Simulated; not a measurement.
# Levels of theory for the phonons of InSe (R3m), part 2 of 3

Wanted: the same phonon run on InSe (R3m) at several levels of theory.

DFT PBEsol, scalar-relativistic, plane waves, PAW; PAW set soft_1 (the session's first sound run).

So far. Step 3 (Relaxing to small forces for the phonons): The largest force component left is 0.89 meV/Å and the pressure is -0.005 GPa, within the tolerances set. The cell now holds 29.33 Å³/atom.

The database entry behind the starting cell differs from later determinations by our own check (c about 1.5 % long), so it need not match the best structure at ambient conditions.

In doubt: the program warns that the response may not be converged on this k-mesh (step 4), which bears on the force constants and all frequencies.

**4. Phonons at this level, level PBEsol, PAW; PAW set soft 1**

Phonons at the base level, against which the other rungs are read.

input.yaml

```yaml
crystal:
  lattice:
    - [2.0046434833, 1.1573814547, 8.4274074337]
    - [-2.0046434833, 1.1573814547, 8.4274074337]
    - [0.0, -2.3147629094, 8.4274074337]
  atoms:
    - { symbol: In, position: [0.0007530067, 0.0007530067, 0.0007530067] }
    - { symbol: In, position: [0.1105868179, 0.1105868179, 0.1105868179] }
    - { symbol: Se, position: [0.6169051857, 0.6169051857, 0.6169051857] }
    - { symbol: Se, position: [0.8277549896, 0.8277549896, 0.8277549896] }
kpoints:
  mp_grid: { grid: [9, 9, 9] }
hamiltonian:
  xc: pbesol
  pseudopotentials: { kind: paw, paw: { folder: soft_1 }, xc_functional: pbe }
scf:
  occupations: { method: fixed }
output:
  eigenvalues: true
phonons:
  method: dfpt
  dielectric: true
  rigid_motions: translations
  raman: true
```

Run with:

```console
> dft run input.yaml --threads 4 --pin off --max-ram 16384MiB --backend cpu --events-out ev --progress --plain --runs-dir out
```

Numbers of over 12 decimals in the logs are rounded to 6 here.

Log:

```text
[...]
Crystal: 4 atoms, lattice volume = 117.316 Å³
Basis set: ecut = 420 eV, 2309 PW (Γ), exchange–correlation on 120×120×120 points (8 copies of the dense FFT grid, shifted against one another)
Bands: 35, of which v1, the nominal top of the filled ones, is band 29 counted from 1 (28 counted from 0)
Symmetry: 6 space group operations
k-points: 205 of 729 (irreducible under 2 space group operations, time reversal used)
[...]
SCF iter   1: F=—  HF=-21904.056672 eV  |F-HF|=—  |Δ(HF+E_count)|=         —  Δρ=4.98e-2  dr2=1.55e1  ethr=3.10e-3  ⟨swp⟩=5.0  Hψ=25746  notcnv=0  defer=769
[...]
SCF iter  13: F=-21901.301091 eV  HF=-21901.301091 eV  |F-HF|=3.64e-12  |Δ(HF+E_count)|=  5.82e-11  Δρ=6.36e-8  dr2=7.39e-12  ethr=1.00e-12  ⟨swp⟩=12.9  Hψ=44182  notcnv=0
SCF 1 converged in 13 iterations: F = -21901.301091 eV  dr2 = 7.39e-12
[...]
NSCF: frozen V_eff on 19 k-points
DFPT response loops at Γ: preconditioner auto → Resta (q_TF=auto, 2.426 Å⁻¹)  ε∞=10.2 (no band partly filled); β = 1.00, the filter's whole step (`scf.mixing.beta` (0.50) is not read by the response loops at its default; to damp them type it under 1.00, their step now; it binds the ground state too); Broyden in place of MSR1
── the response to a field inside a basis, on 12×12×12 k-points: an SCF that follows is theirs, and a resumed run solves both again ──
Bands: 30, of which v1, the nominal top of the filled ones, is band 29 counted from 1 (28 counted from 0)
k-points: 182
[...]
Eigensolver: Dense (182 Hₖ)
SCF iter   1: F=—  HF=-21901.276917 eV  |F-HF|=—  |Δ(HF+E_count)|=         —  Δρ=1.19e-4  dr2=5.82e-6  ethr=1.00e-1
[...]
SCF iter   7: F=-21901.276923 eV  HF=-21901.276923 eV  |F-HF|=2.18e-11  |Δ(HF+E_count)|=  1.56e-10  Δρ=9.31e-8  dr2=1.48e-11  ethr=1.00e-12
SCF 1 converged in 7 iterations: F = -21901.276923 eV  dr2 = 1.48e-11
[...]
WARN: field response: ε∞ stands inside a basis, on 12×12×12 points; the force constants stand on the 9×9×9 k-mesh, whose period is 8.82 times the interband length at k = (0.4444, 0.4444, 0.4444), direct gap 0.601 eV, under 14: take them and everything formed from them as unconverged, and compare with a denser kpoints.mp_grid
SCF converged after 13 iterations
Free energy (F): -21901.301091 eV
[...]
Internal energy: -21901.301091 eV  (E = F + TS)
E sigma→0 (E₀):  -21901.301091 eV
Fermi energy:    6.852869 eV
[...]
--- Band table (eV; the first three rows and the last of 205) ---
  k-point 0: bands = [... 25 lower, 5.6765, 5.6765, 5.7601, 5.7601, 8.5904, 8.9637, 11.2639, 11.2639, ... 2 higher]
  k-point 1: bands = [... 25 lower, 5.3468, 5.5167, 5.6280, 5.8182, 8.8987, 9.5674, 10.6302, 11.3857, ... 2 higher]
  k-point 2: bands = [... 25 lower, 4.9823, 5.1768, 5.3037, 5.9384, 9.0439, 9.2096, 10.9453, 11.1622, ... 2 higher]
  k-point 204: bands = [... 25 lower, 5.0455, 5.4401, 5.7132, 6.8529, 8.1202, 9.5832, 10.6902, 11.3000, ... 2 higher]
--- Phonons (Γ-DFPT): 8 representative perturbations + reference, on 205 of 729 k-points (Σ response iterations 24) ---
  k mesh reduced under 2 symmetry operations, with k and −k counted as one. Each operation leaves every solved perturbation unchanged. A smaller set is not considered because the run solves the response to a homogeneous field
  ASR residual: 1.068e-4 → 0.000e0 eV/Å²; symmetrization residual: 2.008e-5 eV/Å²
  ASR residual per site (eV/Å²): 9.56e-5 1.07e-4 3.23e-5 9.23e-5
  Γ frequencies (cm⁻¹): 0.00 0.00 0.00 37.63 37.63 107.47 170.00 170.00 172.84 172.84 188.05 223.22
  ε∞ (high-frequency dielectric tensor):
        8.381240     0.000000     0.000000
       -0.000000     8.381240    -0.000000
        0.000000    -0.000000     9.171076
  ε⁰ (static dielectric tensor: ions relaxed, cell fixed):
       11.794815     0.000000     0.000000
        0.000000    11.794815    -0.000000
        0.000000    -0.000000     9.831049
  ε⁰ − ε∞ (ionic part):
        3.413575     0.000000     0.000000
        0.000000     3.413575    -0.000000
        0.000000    -0.000000     0.659972
  softest optical mode at Γ: 37.63 cm⁻¹; the repairs (sum rule, projections) moved no ω² at Γ by more than (1.07 cm⁻¹)²
  Born effective charges Z* (e; rows j = field, columns β = displacement):
    site 0:
         2.35924    0.00000   -0.00000
         0.00000    2.35924   -0.00000
        -0.00000   -0.00000    1.17094
    site 1:
         2.40473    0.00000   -0.00000
         0.00000    2.40473   -0.00000
        -0.00000   -0.00000    1.10962
    site 2:
        -2.38958    0.00000   -0.00000
         0.00000   -2.38958    0.00000
        -0.00000    0.00000   -1.17481
    site 3:
        -2.37439   -0.00000    0.00000
         0.00000   -2.37439    0.00000
         0.00000    0.00000   -1.10574
  Z* charge neutrality: 5.318e-3 e pre-enforcement
  solved inside a basis spanned on kpoints, on 12×12×12 k-points transformed towards the longest dipole: ε∞ is read to err by 4.3e-2, Z* by 2.0e-2 e (field_mesh: kpoints solves on kpoints); Z* is corrected for what the basis lacks
  Raman tensors (in the event stream and the table raman_tensors.tsv): an entry may err by 6.3e0 Å², one of the second-order susceptibility by 1.2e1 pm/V (basis, points and sum rule); their sum over the sites missed zero by 4.807e-4 Å² ahead of its enforcement
  optical modes at Γ without the LO–TO term, one row a degenerate level:
      ω (cm⁻¹)  modes    IR ((D/Å)²/amu)  static Raman (Å⁴/amu)  depolarisation
         37.63      2             0.0009                86.4361           0.750
        107.47      1             0.0003              2352.0963           0.163
        170.00      2             0.2790               290.3958           0.750
        172.84      2            10.9111                 7.4355           0.750
        188.05      1             1.2827                11.9730           0.482
        223.22      1             0.0003              1358.8942           0.597
  optical modes at Γ + LO–TO along q̂ = [1.0000, 0.0000, 0.0000]:
      ω (cm⁻¹)  modes    IR ((D/Å)²/amu)  static Raman (Å⁴/amu)  depolarisation
         37.63      1             0.0005                43.2180           0.750
         37.64      1             0.0002                43.6096           0.750
        107.47      1             0.0003              2352.0963           0.163
        170.00      1             0.1395               145.1979           0.750
        170.06      1             0.0008               150.2835           0.750
        172.84      1             5.4556                 3.7177           0.750
        188.05      1             1.2827                11.9730           0.482
        204.91      1             5.5945               112.1213           0.750
        223.22      1             0.0003              1358.8942           0.597
  optical modes at Γ + LO–TO along q̂ = [0.0000, 1.0000, 0.0000]:
      ω (cm⁻¹)  modes    IR ((D/Å)²/amu)  static Raman (Å⁴/amu)  depolarisation
         37.63      1             0.0005                43.2180           0.750
         37.64      1             0.0002                43.6096           0.750
        107.47      1             0.0003              2352.0963           0.163
        170.00      1             0.1395               145.1979           0.750
        170.06      1             0.0008               150.2835           0.750
        172.84      1             5.4556                 3.7177           0.750
        188.05      1             1.2827                11.9730           0.482
        204.91      1             5.5945               112.1213           0.750
        223.22      1             0.0003              1358.8942           0.597
  optical modes at Γ + LO–TO along q̂ = [0.0000, 0.0000, 1.0000]:
      ω (cm⁻¹)  modes    IR ((D/Å)²/amu)  static Raman (Å⁴/amu)  depolarisation
         37.63      2             0.0009                86.4361           0.750
        107.47      1             0.0002              2362.1532           0.163
        170.00      2             0.2790               290.3958           0.750
        172.84      2            10.9111                 7.4355           0.750
        194.70      1             1.2826                29.3791           0.001
        223.23      1             0.0004              1352.3457           0.599
```

Run time: 34 min. Hardware: 4 threads of Arm Neoverse V1, shared host; peak memory 4.3 GiB.

The column dr2 measures how far the density is from self-consistency, as an energy; F and HF (Harris–Foulkes) agree once it is small.

Numbers from this step:

* sum-rule residual before enforcement: 1.07e-4 eV/Å²
* miss of the charge sum rule: 0.005318 e
* estimated error of the dielectric tensor: 0.04255
* estimated error of the Born charges: 0.01990 e
* point group: 3m
* highest optical mode at the zone centre (no LO-TO term): 223.2 cm⁻¹
* lowest optical zone-centre mode: 37.63 cm⁻¹
* mean high-frequency dielectric constant: 8.644
* largest Born charge (third of the trace): -1.985 e
* mean static dielectric constant: 11.14
* top of the zone-centre spectrum with the field: 223.2 cm⁻¹

Without the LO-TO term. Patterns of degenerate modes are one choice out of their space. Modes at Γ, with each element's share of the kinetic energy:

| mode | frequency (cm⁻¹) | symmetry | In % | Se % |
| --- | --- | --- | --- | --- |
| 1 | 0.0 | acoustic | 59 | 41 |
| 2 | 0.0 | acoustic | 59 | 41 |
| 3 | 0.0 | acoustic | 59 | 41 |
| 4 | 37.6 | E | 62 | 38 |
| 5 | 37.6 | E | 62 | 38 |
| 6 | 107.5 | A1 | 30 | 70 |
| 7 | 170.0 | E | 38 | 62 |
| 8 | 170.0 | E | 38 | 62 |
| 9 | 172.8 | E | 41 | 59 |
| 10 | 172.8 | E | 41 | 59 |
| 11 | 188.1 | A1 | 41 | 59 |
| 12 | 223.2 | A1 | 70 | 30 |

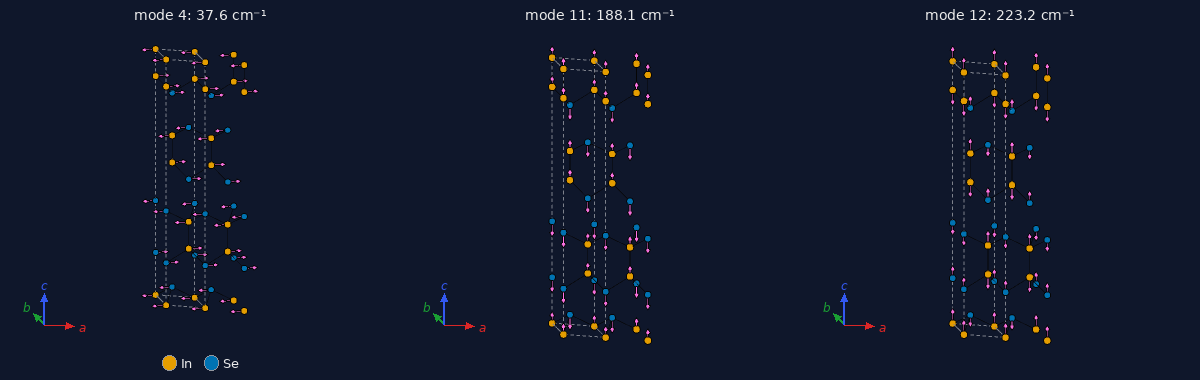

Displacement patterns of modes 4, 11 and 12 at Γ; arrows are exaggerated. Bonds to atoms that aren't drawn are left out. 2×1×1 conventional cells are drawn. Some periodic images of atoms are drawn too.

Optical modes at the zone centre, without and with the macroscopic field of the longitudinal modes; each column is sorted by frequency, so a row need not hold one and the same mode. Modes with and without the field, by row:

| rank among optical modes | no field (cm⁻¹) | q along (1, 0, 0) (cm⁻¹) | q along (0, 0, 1) (cm⁻¹) |
| --- | --- | --- | --- |
| 1 | 37.6 | 37.6 | 37.6 |
| 2 | 37.6 | 37.6 | 37.6 |
| 3 | 107.5 | 107.5 | 107.5 |
| 4 | 170 | 170 | 170 |
| 5 | 170 | 170.1 | 170 |
| 6 | 172.8 | 172.8 | 172.8 |
| 7 | 172.8 | 188.1 | 172.8 |
| 8 | 188.1 | 204.9 | 194.7 |
| 9 | 223.2 | 223.2 | 223.2 |

High-frequency dielectric tensor:

```
8.38 0.00 0.00
0.00 8.38 0.00
0.00 0.00 9.17
```

Born charge (rows field, columns displacement) (e), principal values of the symmetric part by kind of site:

```
atom  atoms with these values    low  middle   high   mean
 In1                        1   1.17    2.36   2.36   1.96
 In2                        1   1.11    2.40   2.40   1.97
 Se3                        1  -2.39   -2.39  -1.17  -1.98
 Se4                        1  -2.37   -2.37  -1.11  -1.95
```

In full for Se3:

```
-2.39  0.00  0.00
 0.00 -2.39  0.00
 0.00  0.00 -1.17
```

Transverse modes. Infrared lines, with heights relative to the strongest:

```
position (cm⁻¹)  label  relative intensity
             38      E                 0.0
            108     A1                 0.0
            170      E                 2.6
            173      E                 100
            188     A1                  12
            223     A1                 0.0
```

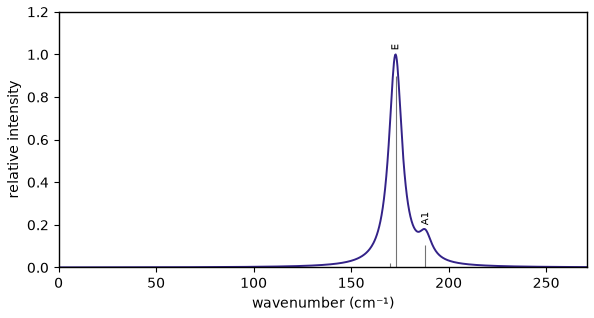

The infrared spectrum, broadened with Lorentzians of width 8 cm⁻¹; bars mark the lines.

Activity x (w_L - w)^4 (n + 1)/w, 532 nm, 300 K; the tensors are static ones, while 532 nm light lies above the computed direct gap, where resonance would change the heights; modes without the macroscopic field alone. Lines of the Raman spectrum (strongest = 100):

```
position (cm⁻¹)  label  relative intensity
             38      E                  26
            108     A1                 100
            170      E                 5.6
            173      E                 0.1
            188     A1                 0.2
            223     A1                  17
```

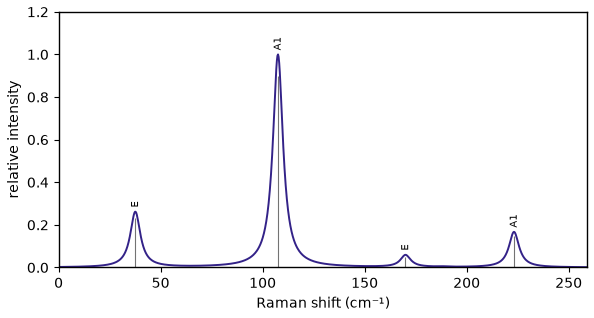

The Raman spectrum, broadened with Lorentzians of width 6 cm⁻¹; bars mark the lines.

Acoustic zeros apart, the lowest mode solved is real, 37.6 cm⁻¹.

The log warns of the k mesh: “the force constants stand on the 9×9×9 k-mesh, whose period is 8.82 times the interband length at k = (0.4444, 0.4444, 0.4444), direct gap 0.601 eV, under 14: take them and everything formed from them as unconverged”.

**5. Relaxation at the next level**

LDA is the simplest rung. It overbinds, so a smaller cell is to be expected. The cell is relaxed at this level first, starting from the base cell; the level goes from PBEsol, PAW; PAW set soft_1 to LDA, PAW; PAW set soft_1.

This step: DFT LDA, scalar-relativistic, plane waves, PAW; PAW set soft_1.

input.yaml, the sections that differ from step 4:

```yaml
hamiltonian:
  xc: lda
  pseudopotentials: { kind: paw, paw: { folder: soft_1 }, xc_functional: pbe }
output:
  forces: true
  stress: true
  eigenvalues: true
relax:
  adjacent_minimum: "off"
  f_tol: 0.001
  max_steps: 60
  cell: { stress_tol: 0.01 }
# crystal, kpoints, scf: as in step 4
# phonons: removed
```

Log:

```text
[...]
Crystal: 4 atoms, lattice volume = 117.316 Å³
Basis set: ecut = 420 eV, 2309 PW (Γ), FFT grids on a1−a3, a2−a3, a3
Bands: 35, of which v1, the nominal top of the filled ones, is band 29 counted from 1 (28 counted from 0)
Symmetry: 6 space group operations
[...]
k-points: 85 of 729 (time reversal used)
[...]
--- Relaxed structure (7 steps of the walk, 7 accepted, 1 SCFs on fresh bases) ---
[...]
cell:  # Å, volume = 111.1547 Å³
    - [1.986873, 1.147122, 8.128247]
    - [-1.986873, 1.147122, 8.128247]
    - [0, -2.294244, 8.128247]
  atoms:
    - { symbol: In, position: [-0.0005444, -0.0005444, -0.0005444] }
    - { symbol: In, position: [0.111914, 0.111914, 0.111914] }
    - { symbol: Se, position: [0.614151, 0.614151, 0.614151] }
    - { symbol: Se, position: [0.830479, 0.830479, 0.830479] }
[key lines of the parts left out:]
SCF converged after 7 iterations
Free energy (F): -21682.868505 eV
Fermi energy:    7.476233 eV
P = ⅓ Tr σ = -0.0018 GPa (-0.018 kbar)
```

Wall time 68 s (4 threads); peak memory 0.58 GiB; 4.5 min of CPU time.

(Continued in part 3 of 3.)

[Logs are printed without paths, hosts, clocks, repeated set-up lines and the standing remarks that a program may print on its own settings, such as how far it seeks lower states.]

[Hosts, paths, dates, database ids (printed as entryN), source tags and the programs' standing remarks are cut or masked in the printed files.]
